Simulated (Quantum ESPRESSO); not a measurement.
# The band structure of HfO₂

HfO₂ (space group Immm, No. 71), a = 3.538 Å, b = 3.568 Å and c = 5.031 Å. The bands below were computed with PBEsol in Quantum ESPRESSO (a plane-wave cutoff of 612 eV and 6 × 6 × 6 k-points). Dots are the computed points. Zero is the top of the valence band.

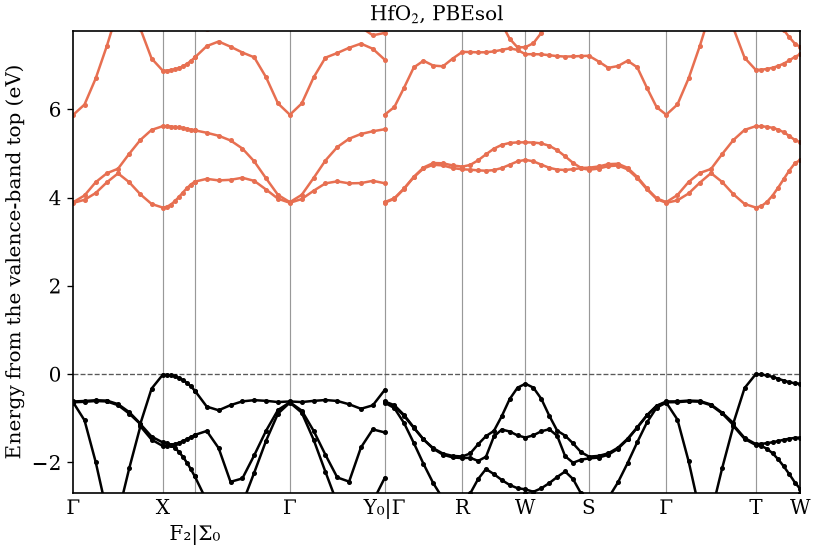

## Exercises

1. Where on the path does the valence band peak?
2. Where is the bottom of the conduction band?
3. Is the gap on this path direct, and how large is it?

## Answers

1. At T. Another maximum, at X, lies only 14 meV lower.
2. At X and T.
3. It is indirect, but only by 1 meV: 3.77 eV.

Gaps from PBEsol tend to fall short of measured ones, often by a third or more. No spin–orbit coupling is included, which for Hf changes the bands noticeably. This is not the usual form of HfO₂, which has the space group P2₁/c.

The run (Quantum ESPRESSO's pw.x, bands at fixed density, PBEsol, HfO2, 3 atoms, cutoff 45 Ry) took 4.9 s on 4 MPI ranks of Arm Neoverse V1, shared host. The earlier runs whose files it reads are not counted.

[This study's Quantum ESPRESSO runs used version 7.5.]
